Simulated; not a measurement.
Geometry relaxation of HF

HF, computed with RKS PBE0-D4/def2-TZVP.

Figures and captions count atoms from 1; the log counts them from 0 in places.

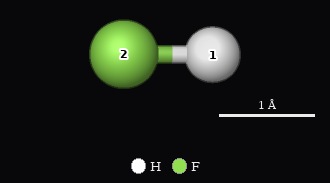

The structure as given in the input (ball-and-stick view, seen at a tilt; atoms are numbered from 1 in the order of the input). Bond lengths as drawn: F–H 0.94 Å.

## The input
```yaml
crystal:
  periodic: [false, false, false]
  atoms:
    - {symbol: H, position_ang: [0.742780, 1.454214, 1.612242]}
    - {symbol: F, position_ang: [1.369451, 2.150259, 1.713941]}
basis:
  gaussian: {orbitals: def2-TZVP}
hamiltonian: {xc: pbe0, dispersion: d4}
relax: {f_tol: 0.005, max_steps: 200}
```

Hardware: 8 threads of Arm Neoverse V2, 23 GiB of memory available, shared host.

Launch command:
```bash
dft run in.yaml --threads 8 --pin off --events-out ev --progress --plain --max-ram 19148MiB
```

## The program's output
```
Functional definition: PBE0
  name "PBE0"
  cite "Adamo & Barone, J. Chem. Phys. 110, 6158 (1999) doi:10.1063/1.478522"
  cite "Perdew, Burke & Ernzerhof, Phys. Rev. Lett. 77, 3865 (1996) doi:10.1103/PhysRevLett.77.3865"
  parent pbe
  parameter a = 0.25
  parameter kappa = 0.804
  parameter beta = 0.06672455060314922
  exchange = (1 - a)*pbe_x(kappa = kappa, mu = beta*pi^2/3) + a*exact_x
  correlation = pbe_c(beta = beta)
200 factors; their error is unknown
mean field evaluation 1: about -2730.4048 eV, gradient 3.1e1 eV
mean field evaluation 2: about -2729.0616 eV, gradient 4.6e1 eV
mean field evaluation 4: about -2731.7750 eV, gradient 1.3e-1 eV
mean field evaluation 8: about -2731.7877 eV, gradient 1.1e-2 eV
mean field -2731.78770733 eV, -100.3913465721 hartree, gradient 6.9e-6 eV, S^2 0.000000; 0 other end points of the search recorded, 0 dependent functions left out
the calculation of the forces begins
reference -2731.78771608 eV, -100.3913468938 hartree; 5, 5 occupied and 32, 32 virtual orbitals, 200 factors
relax step   1: F+E_penalty+E_count = -2731.78922784 eV  Δ(F+E_penalty+E_count) = +0.000e0 eV  max|allowed force component| = 9.132e-1 eV/Å  Δτ_max = 0.0000 Å  (21 SCF iters, accepted)
these checks for a lower state are left out or cut short: starts, cluster_reference, orbital_swaps, neighbouring_geometries, increment
200 factors; their error is unknown
mean field evaluation 16: about -2731.7883 eV, gradient 3.2e-3 eV
mean field -2731.80102679 eV, -100.3918360532 hartree, gradient 2.4e-5 eV, S^2 0.000000; 0 other end points of the search recorded, 0 dependent functions left out
the calculation of the forces begins
reference -2731.80103530 eV, -100.3918363659 hartree; 5, 5 occupied and 32, 32 virtual orbitals, 200 factors
relax step   2: F+E_penalty+E_count = -2731.80254163 eV  Δ(F+E_penalty+E_count) = -1.331e-2 eV  max|allowed force component| = 2.086e-1 eV/Å  Δτ_max = 0.0087 Å  (25 SCF iters, accepted)
these checks for a lower state are left out or cut short: starts, cluster_reference, orbital_swaps, neighbouring_geometries, increment
200 factors; their error is unknown
mean field -2731.80169773 eV, -100.3918607098 hartree, gradient 2.5e-5 eV, S^2 0.000000; 0 other end points of the search recorded, 0 dependent functions left out
the calculation of the forces begins
reference -2731.80170616 eV, -100.3918610197 hartree; 5, 5 occupied and 32, 32 virtual orbitals, 200 factors
relax step   3: F+E_penalty+E_count = -2731.80321093 eV  Δ(F+E_penalty+E_count) = -6.693e-4 eV  max|allowed force component| = 1.243e-2 eV/Å  Δτ_max = 0.0025 Å  (25 SCF iters, accepted)
these checks for a lower state are left out or cut short: starts, cluster_reference, orbital_swaps, neighbouring_geometries, increment
200 factors; their error is unknown
mean field evaluation 32: about -2731.7890 eV, gradient 2.0e-5 eV
mean field -2731.80169948 eV, -100.3918607741 hartree, gradient 2.5e-5 eV, S^2 0.000000; 0 other end points of the search recorded, 0 dependent functions left out
the calculation of the forces begins
reference -2731.80170792 eV, -100.3918610842 hartree; 5, 5 occupied and 32, 32 virtual orbitals, 200 factors
relax step   4: F+E_penalty+E_count = -2731.80321281 eV  Δ(F+E_penalty+E_count) = -1.880e-6 eV  max|allowed force component| = 5.461e-3 eV/Å  Δτ_max = 0.0002 Å  (25 SCF iters, accepted)
these checks for a lower state are left out or cut short: starts, cluster_reference, orbital_swaps, neighbouring_geometries, increment
200 factors; their error is unknown
mean field -2731.80169997 eV, -100.3918607921 hartree, gradient 2.5e-5 eV, S^2 0.000000; 0 other end points of the search recorded, 0 dependent functions left out
the calculation of the forces begins
reference -2731.80170840 eV, -100.3918611022 hartree; 5, 5 occupied and 32, 32 virtual orbitals, 200 factors
relax step   5: F+E_penalty+E_count = -2731.80321326 eV  Δ(F+E_penalty+E_count) = -4.502e-7 eV  max|allowed force component| = 2.710e-6 eV/Å  Δτ_max = 0.0001 Å  (25 SCF iters, accepted)
200 factors; their error is unknown
mean field evaluation 64: about -2731.8017 eV, gradient 1.7e-4 eV
```

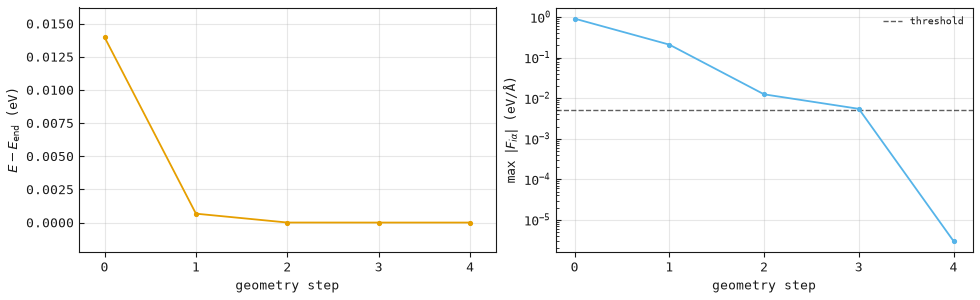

Progress of the relaxation, step by step (the first geometry is step 0 here and step 1 in the log). The largest moves after the best rigid fit, 0.011 Å, are those of H1 and F2. Largest moves by element: H 0.011 Å, F 0.011 Å. Among the contacts that change: H1–F2 0.942 → 0.920 Å. Over 4 geometry steps the energy falls by 0.014 eV. Largest force component: 0.91 eV/Å at the start, under 0.0001 eV/Å at the end. (Atoms are counted from 1 in the order of the input.)

```
mean field -2731.80169997 eV, -100.3918607921 hartree, gradient 2.5e-5 eV, S^2 0.000000; 1 other end points of the search recorded, 0 dependent functions left out
the calculation of the forces begins
reference -2731.80170840 eV, -100.3918611022 hartree; 5, 5 occupied and 32, 32 virtual orbitals, 200 factors
Total energy: -2731.80322170 eV, -100.3919167147 hartree
Atom 0 at     0.750110     1.462356     1.613432 Å, force     0.000002     0.000003     0.000000 eV/Å
Atom 1 at     1.362121     2.142117     1.712751 Å, force    -0.000002    -0.000003    -0.000000 eV/Å
Dipole moment:    -0.266625    -0.296141    -0.043269 e Å
```

## Trajectory as extended XYZ (Å, eV, eV/Å), 5 frames, from step=1 to step=5
```
2
Properties=species:S:1:pos:R:3:forces:R:3 step=1 energy=-2731.78923
H     0.7428    1.4542    1.6122    0.8222   0.9132   0.1334
F     1.3695    2.1503    1.7139   -0.8222  -0.9132  -0.1334
2
Properties=species:S:1:pos:R:3:forces:R:3 step=2 energy=-2731.80254
H     0.7485    1.4606    1.6132    0.1878   0.2086   0.0305
F     1.3637    2.1439    1.7130   -0.1878  -0.2086  -0.0305
2
Properties=species:S:1:pos:R:3:forces:R:3 step=3 energy=-2731.80321
H     0.7502    1.4625    1.6134   -0.0112  -0.0124  -0.0018
F     1.3620    2.1420    1.7127    0.0112   0.0124   0.0018
2
Properties=species:S:1:pos:R:3:forces:R:3 step=4 energy=-2731.80321
H     0.7501    1.4623    1.6134    0.0049   0.0055   0.0008
F     1.3622    2.1422    1.7128   -0.0049  -0.0055  -0.0008
2
Properties=species:S:1:pos:R:3:forces:R:3 step=5 energy=-2731.80321
H     0.7501    1.4624    1.6134    0.0000   0.0000   0.0000
F     1.3621    2.1421    1.7128    0.0000   0.0000   0.0000
```

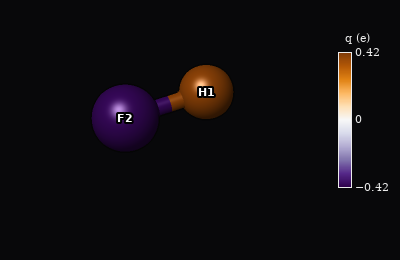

Mulliken charges, as the colour of each atom (ball-and-stick view, seen at an oblique angle; atoms are numbered from 1 in the order of the input). By element: H +0.40 and F −0.40 e.

## Results in brief

| quantity | value |
| --- | --- |
| outcome | converged |
| total energy | −2731.8032 eV |
| mean-field energy | −2731.8017 eV |
| dispersion energy | −0.0015 eV |
| SCF solution under orbital rotations | stable |
| largest force (length of the vector) at the end | under 0.001 eV/Å |
| dipole moment | 1.93 D |
| peak memory | 0.7 GiB |
